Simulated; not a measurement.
# Electron bands of CsCl

CsCl, cubic, space group Pm3̄m (No. 221); a = 4.123 Å. The bands below were calculated with the PBEsol functional (a plane-wave cutoff of 600 eV and 6 × 6 × 6 k-points). Dots are the computed points. Zero is the top of the valence band.

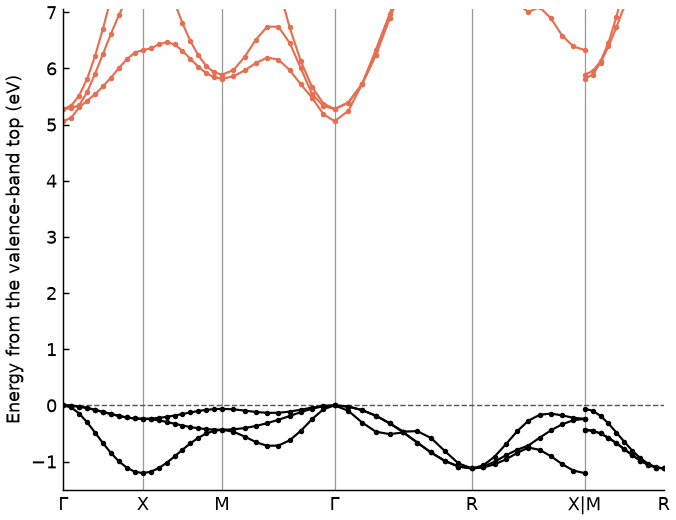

## Exercises

1. Where on the path is the highest filled state?
2. Where is the bottom of the conduction band?
3. Is the gap on this path direct, and how large is it?

## Answers

1. At Γ.
2. At Γ.
3. Direct, 5.06 eV.

PBEsol as a rule gives too small a gap, so the measured one is probably larger. Spin–orbit coupling isn't included.

Measured cost: 8.1 s on 4 threads of Arm Neoverse V2, shared host (SCF, optical response and bands, PBEsol, CsCl, 2 atoms, k-mesh 6×6×6, cutoff 600 eV, dense mesh 8×8×8).
